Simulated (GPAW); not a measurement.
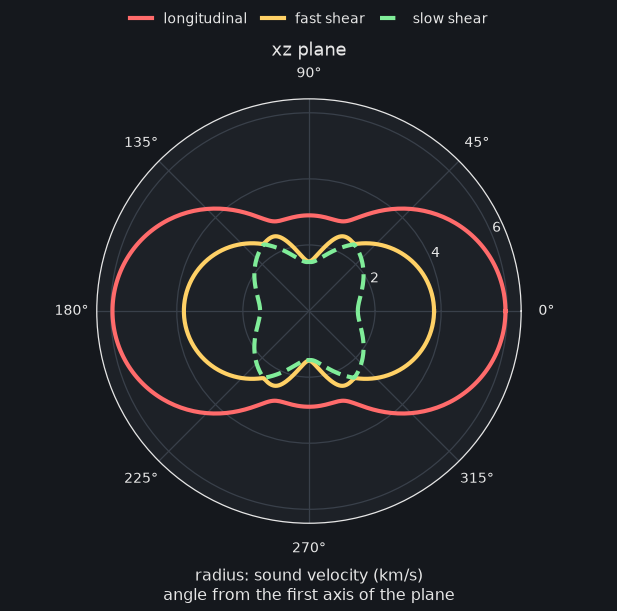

The figure shows the sound velocities against the direction of travel in the xz plane, from the elastic constants and the density for ZrS₂, space group P-3m1 (No. 164).

The given structure:
```xyz
3
Lattice="3.6519 0.0000 0.0000 -1.8260 3.1626 0.0000 0.0000 0.0000 5.8363" Properties=species:S:1:pos:R:3 pbc="T T T"
Zr    0.0000    0.0000    0.0000
S     0.0000    2.1084    1.4510
S     1.8260    1.0542    4.3853
```

Calculation (GPAW 26.7.0): PAW DFT in plane waves, on a grid or in atomic orbitals, no spin polarisation; elastic constants in Voigt order on the axes of the given cell. Level: PW91 with D4.

- k mesh: 7×7×4
- occupations: Fermi–Dirac
- smearing width: 0.05 eV
- potentials: PAW data sets made by gpaw setup for the functional
- wave cutoff: 600 eV
- read at: relaxed cell
- program settings: basis pw, grid held yes

The cell shown is the relaxed one, at which the result was read.

How fast does sound travel along the Cartesian axes?

Along x the longitudinal wave runs at 5.95 km/s and the transverse ones at 3.79 and 1.48 km/s; along y the longitudinal wave runs at 5.95 km/s and the transverse ones at 3.78 and 1.49 km/s; along z the longitudinal wave runs at 2.90 km/s and the transverse ones at 1.49 and 1.49 km/s; along x + y they run at 5.95, 3.78 and 1.48 km/s (density 3.83 g/cm³).

Run time: the PW91+D4 elastic-constant run behind this (3 atoms in its input) took 18 min of wall time on one thread of Intel Xeon at 2.6 GHz (Ice Lake). The host was shared with other jobs.
